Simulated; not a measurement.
**Charge state −2 of Ir_Mo in Na2MoO4 (Fd-3m)**

Aim: the structure, spin and electronic states of Ir_Mo in Na2MoO4 (Fd-3m) with charge −2. The model is a cell of 56 host atoms with 1 Mo taken out and 1 Ir put in.

Program: an electronic-structure code. Level of theory: plane-wave PAW DFT, PBEsol; relaxation and single points of a defect supercell at fixed charge in a uniform background. Results are calculated unless marked as measured.

## (1) The starting structure

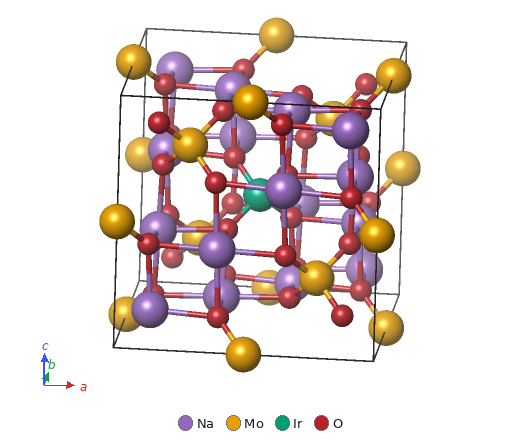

The starting structure, seen slightly off an axis (sodium purple, molybdenum orange, iridium teal, oxygen red). Some periodic images of atoms are drawn too.

The cell holds 56 atoms: 16 Na, 7 Mo, 1 Ir and 32 O. Its edges and angles: a = 9.086 Å, b = 9.086 Å, c = 9.086 Å, α = 90.0°, β = 90.0°, γ = 90.0°. It derives from Na2MoO4 (space group Fd-3m). Nearest the centre at fractional (0.500, 0.500, 0.500): Ir20 at 0.00 Å, O30 at 1.77 Å, O39 at 1.77 Å, O36 at 1.77 Å, O49 at 1.77 Å, O26 at 3.74 Å, O27 at 3.74 Å, O25 at 3.74 Å. The cell carries charge −2.

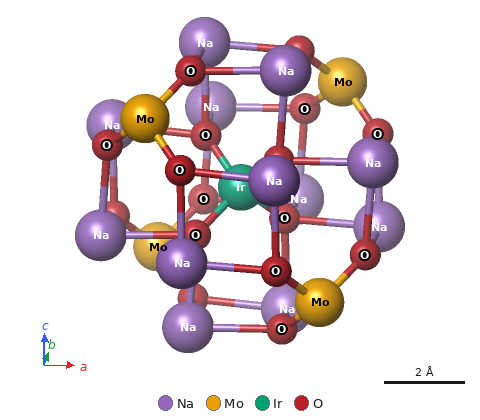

The atoms within 5 Å of the centre.

The host's dielectric constants go in as inputs: 2.94 for the electrons alone, 6.43 with the ions, from a response run on this crystal (DFPT, PBEsol) at that run's own cell.

The cell's shortest repeat is 9.1 Å.

The total moment is held at 1 μB.

## (2) Geometry, PBEsol

Each atom starts 0.05 Å or so off its site in a random direction: a symmetric start keeps its symmetry, and would miss off-centre moves and Jahn–Teller distortions. Forces are taken at the zone centre alone. The cell holds 2 electrons more than the neutral one, with a uniform background that keeps it neutral on the whole. The electron count is odd, so at least one spin is unpaired; this run locks the moment at 1 μB.

Contents of qm2_M1.relax_smeared/input.yaml:

```yaml
crystal:
  lattice:
    - [9.08595436, 0.0, 0.0]
    - [0.0, 9.08595436, 0.0]
    - [0.0, 0.0, 9.08595436]
  atoms:
    - { symbol: Na, position: [0.125, 0.125, 0.125] }
    - { symbol: Na, position: [0.125, 0.625, 0.625] }
    - { symbol: Na, position: [0.625, 0.125, 0.625] }
    - { symbol: Na, position: [0.625, 0.625, 0.125] }
    - { symbol: Na, position: [0.125, 0.375, 0.375] }
    - { symbol: Na, position: [0.125, 0.875, 0.875] }
    - { symbol: Na, position: [0.625, 0.375, 0.875] }
    - { symbol: Na, position: [0.625, 0.875, 0.375] }
    - { symbol: Na, position: [0.375, 0.375, 0.125] }
    - { symbol: Na, position: [0.375, 0.875, 0.625] }
    - { symbol: Na, position: [0.875, 0.375, 0.625] }
    - { symbol: Na, position: [0.875, 0.875, 0.125] }
    - { symbol: Na, position: [0.375, 0.125, 0.375] }
    - { symbol: Na, position: [0.375, 0.625, 0.875] }
    - { symbol: Na, position: [0.875, 0.125, 0.875] }
    - { symbol: Na, position: [0.875, 0.625, 0.375] }
    - { symbol: Mo, position: [0.0, 0.0, 0.5] }
    - { symbol: Mo, position: [0.0, 0.5, 0.0] }
    - { symbol: Mo, position: [0.5, 0.0, 0.0] }
    - { symbol: Mo, position: [0.5, 0.5, 0.5] }
    - { symbol: Mo, position: [0.25, 0.25, 0.75] }
    - { symbol: Mo, position: [0.25, 0.75, 0.25] }
    - { symbol: Mo, position: [0.75, 0.25, 0.25] }
    - { symbol: Mo, position: [0.75, 0.75, 0.75] }
    - { symbol: O, position: [0.36275191, 0.36275191, 0.86275191] }
    - { symbol: O, position: [0.36275191, 0.86275191, 0.36275191] }
    - { symbol: O, position: [0.86275191, 0.36275191, 0.36275191] }
    - { symbol: O, position: [0.86275191, 0.86275191, 0.86275191] }
    - { symbol: O, position: [0.38724809, 0.11275191, 0.11275191] }
    - { symbol: O, position: [0.38724809, 0.61275191, 0.61275191] }
    - { symbol: O, position: [0.88724809, 0.11275191, 0.61275191] }
    - { symbol: O, position: [0.88724809, 0.61275191, 0.11275191] }
    - { symbol: O, position: [0.11275191, 0.11275191, 0.38724809] }
    - { symbol: O, position: [0.11275191, 0.61275191, 0.88724809] }
    - { symbol: O, position: [0.61275191, 0.11275191, 0.88724809] }
    - { symbol: O, position: [0.61275191, 0.61275191, 0.38724809] }
    - { symbol: O, position: [0.11275191, 0.38724809, 0.11275191] }
    - { symbol: O, position: [0.11275191, 0.88724809, 0.61275191] }
    - { symbol: O, position: [0.61275191, 0.38724809, 0.61275191] }
    - { symbol: O, position: [0.61275191, 0.88724809, 0.11275191] }
    - { symbol: O, position: [0.13724809, 0.13724809, 0.86275191] }
    - { symbol: O, position: [0.13724809, 0.63724809, 0.36275191] }
    - { symbol: O, position: [0.63724809, 0.13724809, 0.36275191] }
    - { symbol: O, position: [0.63724809, 0.63724809, 0.86275191] }
    - { symbol: O, position: [0.13724809, 0.36275191, 0.63724809] }
    - { symbol: O, position: [0.13724809, 0.86275191, 0.13724809] }
    - { symbol: O, position: [0.63724809, 0.36275191, 0.13724809] }
    - { symbol: O, position: [0.63724809, 0.86275191, 0.63724809] }
    - { symbol: O, position: [0.38724809, 0.38724809, 0.38724809] }
    - { symbol: O, position: [0.38724809, 0.88724809, 0.88724809] }
    - { symbol: O, position: [0.88724809, 0.38724809, 0.88724809] }
    - { symbol: O, position: [0.88724809, 0.88724809, 0.38724809] }
    - { symbol: O, position: [0.36275191, 0.13724809, 0.63724809] }
    - { symbol: O, position: [0.36275191, 0.63724809, 0.13724809] }
    - { symbol: O, position: [0.86275191, 0.13724809, 0.13724809] }
    - { symbol: O, position: [0.86275191, 0.63724809, 0.63724809] }
  supercell: [1, 1, 1]
  defects: [{ substitution: { at: 19, symbol: Ir } }]
total_charge: -2
basis:
  ecutwfc: 420
  xc_grid: 2
hamiltonian:
  xc: pbesol
  pseudopotentials: { kind: paw, paw: { folder: soft_1 }, xc_functional: pbe }
kpoints:
  mp_grid: { grid: [1, 1, 1] }
magnetization:
  spin_polarized: true
  initial_magnetization: 1
  spin_locking: { lock_magnetization: hard }
scf:
  occupations: { method: fermi_dirac, width: 0.01 }
  max_iter: 80
output:
  forces: true
  charged_corrections: { epsilon: 2.94, static_epsilon: 6.43 }
relax:
  f_tol: 0.01
  max_steps: 80
  random_displacement: { amplitude: 0.05, seed: 1592 }
checkpoint:
  write: "../qm2_M1.relax_smeared.run"
  compress: false
  write_wavefunctions: true
  write_every: 100000
```

The run is started by

```console
> dft run input.yaml --threads 4 --pin off --max-ram 7536MiB --backend cpu --events-out ev --progress --plain --runs-dir out
```

Numbers of over 12 decimals in the logs are rounded to 6 here.

The program printed:

```text
[... repeated set-up lines and file paths are left out, and long positions are rounded to six places ...]
Engine: dft, aarch64-unknown-linux-gnu
Pseudopotentials: kind: paw
Pseudopotential: Na, paw, valence charge 9, recommended cutoff 420 eV (normal), soft_1/Na.paw
Pseudopotential: Mo, paw, valence charge 14, recommended cutoff 420 eV (normal), soft_1/Mo.paw
Pseudopotential: Ir, paw, valence charge 17, recommended cutoff 420 eV (normal), soft_1/Ir.paw
Pseudopotential: O, paw, valence charge 6, recommended cutoff 420 eV (normal), soft_1/O.paw
Functional definition: PBEsol
  exchange = pbesol_x
  correlation = pbesol_c
Crystal: 56 atoms, lattice volume = 750.087 Å³
Basis set: ecut = 420 eV, 14771 PW (Γ), exchange–correlation on 128×128×128 points (8 copies of the dense FFT grid, shifted against one another)
Bands: 283, of which v1, the nominal top of the filled ones, is band 227 counted from 1 (226 counted from 0)
Symmetry: 1 space group operations
k-points: 1
Non-local potential: Na, projectors of the file, l = 0: 3, l = 1: 2, l = 2: 1
Non-local potential: Mo, projectors of the file, l = 0: 3, l = 1: 2, l = 2: 2, l = 3: 1
Non-local potential: Ir, projectors of the file, l = 0: 3, l = 1: 2, l = 2: 2, l = 3: 1
Non-local potential: O, projectors of the file, l = 0: 2, l = 1: 2, l = 2: 1
PAW form: soft (Blöchl's): semilocal exchange-correlation on the pseudo side does not see the compensation charge
PAW frozen core: Na, regenerated for the run's functional, and the local potential with it (the file was generated under x = pbe(κ = 0.804, μ = 0.219515), c = pbe(β = 0.066725))
PAW frozen core: Mo, regenerated for the run's functional, and the local potential with it (the file was generated under x = pbe(κ = 0.804, μ = 0.219515), c = pbe(β = 0.066725))
PAW frozen core: Ir, regenerated for the run's functional, and the local potential with it (the file was generated under x = pbe(κ = 0.804, μ = 0.219515), c = pbe(β = 0.066725))
PAW frozen core: O, regenerated for the run's functional, and the local potential with it (the file was generated under x = pbe(κ = 0.804, μ = 0.219515), c = pbe(β = 0.066725))
PAW one-centre angular grid: Na, 110 points (default); XC on 64 Gauss nodes
PAW one-centre angular grid: Mo, 590 points (default); XC on 64 Gauss nodes
PAW one-centre angular grid: Ir, 590 points (default); XC on 64 Gauss nodes
PAW one-centre angular grid: O, 110 points (default); XC on 64 Gauss nodes
Initial density: superposition of atomic densities (chi_scale 0.1, normalization cell, long waves kept (reshape's long-wave potential 0.19 eV rms))
Starting moments: Σ|m| = 1 μB on 56 of 56 sites
Initial wavefunctions: pseudopotential atomic-orbital guess
Functional: x = pbesol(κ = 0.804, μ = 0.123457), c = pbesol(β = 0.046)
SCF iter   1: F=—  HF=-87626.607633 eV  |F-HF|=—  |Δ(HF+E_count)|=         —  Δρ=4.54e-2 (↑4.45e-2 ↓4.54e-2)  dr2=1.02e2  dr2_m=8.19e-2  M=1.000 μB ∫|m|=1.024 μB  β_m=0.30  ethr=3.10e-3  ⟨swp⟩=6.0  Hψ=2008  notcnv=0
preconditioner: auto → Kerker (q_TF=auto, 2.508 Å⁻¹)  [metal: Δε(μ)=0.020 eV  Ē_g=11.583 eV  σ=0.010 eV  W_gap=0.46  n_scr=202 (ndim 8)  ℏωp=21.9 eV  f_vac=0.000  D(μ)=39.43/eV (n_scr^D=364)]
spin=Collinear: Kerker preconditioning applied to the charge; magnetization (m = ρ↑ − ρ↓) channel mixes plain (no charge-response kernel on spin).
SCF iter   2: F=—  HF=-87635.802562 eV  |F-HF|=—  |Δ(HF+E_count)|=    9.19e0  Δρ=3.21e-2 (↑3.15e-2 ↓3.21e-2)  dr2=6.39e1  dr2_m=7.32e-2  M=1.000 μB ∫|m|=1.022 μB  β_m=0.65  ethr=3.10e-3  ⟨swp⟩=2.0  Hψ=1022  notcnv=0  defer=98
SCF iter   3: F=—  HF=-87654.785129 eV  |F-HF|=—  |Δ(HF+E_count)|=    1.90e1  Δρ=1.36e-2 (↑1.17e-2 ↓1.36e-2)  dr2=9.74e0  dr2_m=1.71e-1  M=1.000 μB ∫|m|=1.093 μB  β_m=0.75  ethr=3.10e-3  ⟨swp⟩=4.0  Hψ=1093  notcnv=0  defer=94
SCF iter   4: F=—  HF=-87653.370464 eV  |F-HF|=—  |Δ(HF+E_count)|=    1.41e0  Δρ=6.98e-3 (↑6.98e-3 ↓5.50e-3)  dr2=2.39e0  dr2_m=4.72e-2  M=1.000 μB ∫|m|=1.110 μB  β_m=0.87  ethr=2.15e-3  ⟨swp⟩=2.5  Hψ=1092  notcnv=0  defer=89
SCF iter   5: F=—  HF=-87653.651627 eV  |F-HF|=—  |Δ(HF+E_count)|=   2.81e-1  Δρ=2.96e-3 (↑2.96e-3 ↓2.70e-3)  dr2=5.53e-1  dr2_m=2.78e-3  M=1.000 μB ∫|m|=1.075 μB  β_m=0.94  ethr=5.27e-4  ⟨swp⟩=4.0  Hψ=1016  notcnv=0  defer=89
SCF iter   6: F=—  HF=-87653.552848 eV  |F-HF|=—  |Δ(HF+E_count)|=   9.88e-2  Δρ=1.80e-3 (↑1.80e-3 ↓1.42e-3)  dr2=1.25e-1  dr2_m=3.09e-3  M=1.000 μB ∫|m|=1.092 μB  β_m=0.97  ethr=1.22e-4  ⟨swp⟩=3.0  Hψ=847  notcnv=0  defer=89
SCF iter   7: F=—  HF=-87653.574405 eV  |F-HF|=—  |Δ(HF+E_count)|=         —  Δρ=1.50e-3 (↑1.50e-3 ↓1.03e-3)  dr2=4.27e-2  dr2_m=3.89e-3  M=1.000 μB ∫|m|=1.101 μB  β_m=0.97  ethr=2.76e-5  ⟨swp⟩=3.5  Hψ=1413  notcnv=0  defer=90
SCF iter   8: F=—  HF=-87653.576966 eV  |F-HF|=—  |Δ(HF+E_count)|=   2.56e-3  Δρ=1.56e-3 (↑1.56e-3 ↓6.21e-4)  dr2=4.67e-2  dr2_m=3.31e-3  M=1.000 μB ∫|m|=1.096 μB  β_m=0.76  ethr=9.43e-6  ⟨swp⟩=4.0  Hψ=1063  notcnv=0  defer=90
SCF iter   9: F=—  HF=-87653.577781 eV  |F-HF|=—  |Δ(HF+E_count)|=   8.15e-4  Δρ=3.98e-4 (↑3.98e-4 ↓1.80e-4)  dr2=3.14e-3  dr2_m=2.91e-4  M=1.000 μB ∫|m|=1.093 μB  β_m=0.75  ethr=9.43e-6  ⟨swp⟩=4.0  Hψ=1003  notcnv=0  defer=90
SCF iter  10: F=—  HF=-87653.578552 eV  |F-HF|=—  |Δ(HF+E_count)|=   7.71e-4  Δρ=1.72e-4 (↑1.72e-4 ↓9.83e-5)  dr2=6.75e-4  dr2_m=4.12e-5  M=1.000 μB ∫|m|=1.091 μB  β_m=0.72  ethr=6.92e-7  ⟨swp⟩=3.0  Hψ=958  notcnv=0  defer=90
SCF iter  11: F=—  HF=-87653.578764 eV  |F-HF|=—  |Δ(HF+E_count)|=   2.13e-4  Δρ=8.52e-5 (↑8.52e-5 ↓4.19e-5)  dr2=1.51e-4  dr2_m=1.04e-5  M=1.000 μB ∫|m|=1.090 μB  β_m=0.71  ethr=1.49e-7  ⟨swp⟩=2.0  Hψ=769  notcnv=0  defer=90
SCF iter  12: F=—  HF=-87653.578817 eV  |F-HF|=—  |Δ(HF+E_count)|=   5.28e-5  Δρ=2.91e-5 (↑2.91e-5 ↓2.00e-5)  dr2=2.05e-5  dr2_m=9.82e-7  M=1.000 μB ∫|m|=1.090 μB  β_m=0.73  ethr=3.32e-8  ⟨swp⟩=2.0  Hψ=789  notcnv=0  defer=90
SCF iter  13: F=—  HF=-87653.578829 eV  |F-HF|=—  |Δ(HF+E_count)|=   1.20e-5  Δρ=1.47e-5 (↑1.47e-5 ↓8.03e-6)  dr2=5.17e-6  dr2_m=2.28e-7  M=1.000 μB ∫|m|=1.090 μB  β_m=0.71  ethr=4.53e-9  ⟨swp⟩=2.0  Hψ=786  notcnv=0  defer=90
SCF iter  14: F=—  HF=-87653.578831 eV  |F-HF|=—  |Δ(HF+E_count)|=   2.04e-6  Δρ=6.90e-6 (↑6.90e-6 ↓3.38e-6)  dr2=9.96e-7  dr2_m=8.21e-8  M=1.000 μB ∫|m|=1.090 μB  β_m=0.68  ethr=1.14e-9  ⟨swp⟩=2.0  Hψ=927  notcnv=0  defer=90
SCF iter  15: F=—  HF=-87653.578832 eV  |F-HF|=—  |Δ(HF+E_count)|=   3.33e-7  Δρ=2.74e-6 (↑2.74e-6 ↓1.85e-6)  dr2=1.47e-7  dr2_m=6.83e-9  M=1.000 μB ∫|m|=1.090 μB  β_m=0.66  ethr=2.20e-10  ⟨swp⟩=2.0  Hψ=745  notcnv=0  defer=90
[...]
relax step   7: F+E_penalty+E_count = -87655.11886928 eV  Δ(F+E_penalty+E_count) = +5.276e-2 eV  max|allowed force component| = 6.731e-1 eV/Å  Δτ_max = 0.1053 Å  (6 SCF iters, dr2 threshold 1.00e-4 eV, rejected (line search))
relax step   8: F+E_penalty+E_count = -87655.20281780 eV  Δ(F+E_penalty+E_count) = -3.119e-2 eV  max|allowed force component| = 1.806e-1 eV/Å  Δτ_max = 0.0400 Å  (10 SCF iters, accepted)
relax step   9: F+E_penalty+E_count = -87655.18537111 eV  Δ(F+E_penalty+E_count) = +1.745e-2 eV  max|allowed force component| = 3.289e-1 eV/Å  Δτ_max = 0.0613 Å  (7 SCF iters, dr2 threshold 6.69e-6 eV, rejected (line search))
relax step  10: F+E_penalty+E_count = -87655.21757509 eV  Δ(F+E_penalty+E_count) = -1.476e-2 eV  max|allowed force component| = 3.180e-2 eV/Å  Δτ_max = 0.0304 Å  (9 SCF iters, accepted)
relax step  11: F+E_penalty+E_count = -87655.21859739 eV  Δ(F+E_penalty+E_count) = -1.022e-3 eV  max|allowed force component| = 3.225e-2 eV/Å  Δτ_max = 0.0125 Å  (8 SCF iters, accepted)
SCF iter   1: F=—  HF=-87655.217110 eV  |F-HF|=—  |Δ(HF+E_count)|=         —  Δρ=2.67e-4 (↑2.07e-4 ↓2.67e-4)  dr2=7.48e-4  dr2_m=5.50e-5  M=1.000 μB ∫|m|=1.100 μB  β_m=0.65  ethr=1.79e-6  ⟨swp⟩=4.5  Hψ=1278  notcnv=0  defer=81
SCF iter   2: F=—  HF=-87655.218815 eV  |F-HF|=—  |Δ(HF+E_count)|=   1.71e-3  Δρ=1.06e-4 (↑8.51e-5 ↓1.06e-4)  dr2=1.30e-4  dr2_m=9.23e-6  M=1.000 μB ∫|m|=1.100 μB  β_m=0.65  ethr=1.65e-7  ⟨swp⟩=2.0  Hψ=1055  notcnv=0  defer=81
SCF iter   3: F=—  HF=-87655.218806 eV  |F-HF|=—  |Δ(HF+E_count)|=   9.12e-6  Δρ=1.81e-5 (↑1.75e-5 ↓1.81e-5)  dr2=8.04e-6  dr2_m=2.36e-7  M=1.000 μB ∫|m|=1.100 μB  β_m=0.68  ethr=2.86e-8  ⟨swp⟩=2.0  Hψ=971  notcnv=0  defer=81
SCF iter   4: F=—  HF=-87655.218808 eV  |F-HF|=—  |Δ(HF+E_count)|=   2.44e-6  Δρ=7.53e-6 (↑7.53e-6 ↓6.69e-6)  dr2=1.91e-6  dr2_m=2.40e-8  M=1.000 μB ∫|m|=1.100 μB  β_m=0.84  ethr=1.78e-9  ⟨swp⟩=2.0  Hψ=1005  notcnv=0  defer=81
SCF iter   5: F=—  HF=-87655.218810 eV  |F-HF|=—  |Δ(HF+E_count)|=   1.21e-6  Δρ=2.23e-6 (↑1.99e-6 ↓2.23e-6)  dr2=1.51e-7  dr2_m=9.00e-10  M=1.000 μB ∫|m|=1.100 μB  β_m=0.92  ethr=4.22e-10  ⟨swp⟩=2.0  Hψ=1005  notcnv=0  defer=81
SCF iter   6: F=—  HF=-87655.218810 eV  |F-HF|=—  |Δ(HF+E_count)|=   2.48e-8  Δρ=1.01e-6 (↑1.01e-6 ↓9.46e-7)  dr2=2.17e-8  dr2_m=2.24e-10  M=1.000 μB ∫|m|=1.100 μB  β_m=0.88  ethr=3.33e-11  ⟨swp⟩=2.0  Hψ=1005  notcnv=0  defer=81
SCF iter   7: F=-87655.218810 eV  HF=-87655.218810 eV  |F-HF|=3.18e-8  |Δ(HF+E_count)|=   2.24e-8  Δρ=8.41e-7 (↑8.41e-7 ↓8.21e-7)  dr2=3.54e-8  dr2_m=8.87e-11  M=1.000 μB ∫|m|=1.100 μB  ethr=4.79e-12  ⟨swp⟩=1.0  Hψ=1579  notcnv=0
SCF 12 converged in 7 iterations: F = -87655.218810 eV  dr2 = 3.54e-8
relax step  12: F+E_penalty+E_count = -87655.21880955 eV  Δ(F+E_penalty+E_count) = -2.122e-4 eV  max|allowed force component| = 6.658e-3 eV/Å  Δτ_max = 0.0066 Å  (7 SCF iters, accepted)
NSCF: frozen V_eff on 1 k-points
the band table was solved once a step of the walk had ended and its energy, with any forces and stress, was formed, with the checks that follow a solve (2072 applications of the Hamiltonian). They found nothing against the state; [...]
SCF converged after 7 iterations
Stability checked in part: among states of this total moment the steps that led to this state did not find it unstable. No probe was made; neither looks for a lower state of another moment (fixed_total_moment; see scf.lower_state_search)
Magnetization: 1.0000 μB (227.0000 up, 226.0000 down)
Absolute magnetization: 1.1048 μB (∫|ρ↑−ρ↓|, with the PAW one-centre terms)
Spin contamination: 0.0051 ħ² per cell (⟨S²⟩ above its minimum at these occupations)
Per-site moments (μB) at R_I (Å): [(0.000351988, 0.973595), (8.992710251447521e-6, 0.937994), (0.0031124, 0.918890), [... 53 left out ...]
Free energy (F): -87655.218810 eV
Harris-Foulkes:  -87655.218810 eV  (|F-HF|=3.18e-8)
Internal energy: -87655.218810 eV  (E = F + TS)
E sigma→0 (E₀):  -87655.218810 eV
Entropy (-TS):   -0.000000 eV (-0.000 meV/atom)
Fermi energy:    8.214062 (↑ 8.216480, ↓ 8.164442) eV
--- Per-component energies (eV) ---
  E_band       = -5673.395919
  E_kinetic    = 10687.290181
  E_local      = -44749.070299  (includes V_loc(G=0)·N_el)
  E_nonlocal   = 7377.510319
  E_hartree    = 15396.835841
  E_xc         = -4304.259649
  E_vxc        = -5450.043084  (∫ρ·V_xc dr)
  E_paw        = -40751.007699  (= ΣΔE_a)
  E_vpaw       = -4332.779860  (= ΣTr[D̂ρ^β])
  E_aug_tail   = 0.025800  (compensation charges beyond the density's cutoff)
  E_ewald      = -31316.278065
  E_core_change = 3.734762  (= ΣΔE_core)
  E_smearing   = -0.000000  (= −TS)
  E_closure    = -0.000000  (closes the sum)
  E_deformation_potential = -27.822354  (in the stress; not in F)
  Σ components = -87655.218810   (vs F -87655.218810, Δ=0.00e0)
--- Forces (eV/Å), atoms counted from 1 ---
  atom   1  Na     0.00012505    -0.00071260    -0.00024387
  atom   2  Na     0.00036710    -0.00062985    -0.00035381
  [... 17 atoms left out ...]
  atom  20  Ir    -0.00665850     0.00616529    -0.00582038
  [... 4 atoms left out ...]
  atom  25  O     -0.00003134    -0.00196905     0.00058822
  atom  26  O      0.00019395    -0.00454089     0.00036612
  atom  27  O      0.00045704    -0.00172852     0.00008879
  [... 2 atoms left out ...]
  atom  30  O      0.00037543    -0.00053255    -0.00302460
  [... 5 atoms left out ...]
  atom  36  O     -0.00278793    -0.00008383    -0.00055056
  [... 2 atoms left out ...]
  atom  39  O      0.00242343    -0.00251202     0.00320065
  [... 3 atoms left out ...]
  atom  43  O      0.00149217    -0.00022569     0.00000471
  [... 4 atoms left out ...]
  atom  48  O      0.00029205     0.00150391     0.00007223
  atom  49  O     -0.00044014     0.00322329    -0.00029278
  [... 7 atoms left out ...]
  max |Σ_I F_I| component: 6.36e-5 eV/Å
--- Charged-cell corrections in eV (Makov–Payne, q = -2.000 e, ε = 6.430) ---
  F (periodic)     = -87655.218810  (uncorrected; the corrections below are reported, never added to it)
  E_corr1          = +1.398637  (monopole, q²α_M/2εL)
  F Makov-Payne    = -87653.820172  (F + E_corr1; no measured alignment; for a localised charge, not one spread in a band: unchecked)
  no potential alignment in this run, which stands beside a crystal: run the host's input off dft write-host-input, and read the two finished runs by dft place-levels (neither reads a slab, a wire or a sheet, whose cell leaves a vacuum)
--- Band table (eV) ---
  k-point 0 ↑: bands = ["-85.5763", "-56.2326", "-56.2325", "-56.2325", [... 275 left out ...] "14.1827", "14.1829", "14.2069", "14.3053"]
  k-point 0 ↓: bands = ["-85.4165", "-56.2341", "-56.2341", "-56.2341", [... 275 left out ...] "14.1917", "14.1919", "14.2467", "14.3213"]
--- Relaxed structure (12 steps of the walk, 10 accepted, 0 SCFs on fresh bases) ---
  F+E_penalty+E_count = -87655.21880955 eV   max|allowed force component| = 6.658e-3 eV/Å
  atoms:
    - { symbol: Na, position: [0.126504, 0.122225, 0.126848] }
    - { symbol: Na, position: [0.130415, 0.622109, 0.625434] }
    [... 17 atoms left out ...]
    - { symbol: Ir, position: [0.475653, 0.524001, 0.475976] }
    [... 4 atoms left out ...]
    - { symbol: O, position: [0.355039, 0.357580, 0.869766] }
    - { symbol: O, position: [0.364643, 0.867278, 0.364980] }
    - { symbol: O, position: [0.869472, 0.357524, 0.355332] }
    [... 2 atoms left out ...]
    - { symbol: O, position: [0.380642, 0.619007, 0.628804] }
    [... 5 atoms left out ...]
    - { symbol: O, position: [0.628488, 0.619011, 0.380986] }
    [... 2 atoms left out ...]
    - { symbol: O, position: [0.610184, 0.389423, 0.610376] }
    [... 3 atoms left out ...]
    - { symbol: O, position: [0.642111, 0.130149, 0.355337] }
    [... 4 atoms left out ...]
    - { symbol: O, position: [0.640502, 0.869431, 0.640822] }
    - { symbol: O, position: [0.380673, 0.371145, 0.380984] }
    [... 7 atoms left out ...]
```

Run time: 2.8 min. Hardware: 4 threads of Arm Neoverse V1, shared host; peak memory 1.6 GiB.

(Continued in part 2 of 3.)

[Logs are printed without paths, hosts, clocks, repeated set-up lines and the standing remarks that a program may print on its own settings, such as how far it seeks lower states.]

[Hosts, paths, dates, database ids (printed as entryN), source tags and the programs' standing remarks are cut or masked in the printed files.]

[A defect's name tells the site on which it was built; relaxed atoms can leave that site.]

[For some hosts the program warned that the k-mesh of the response run may be too coarse for force constants and the static dielectric constant; such warnings are not shown here.]
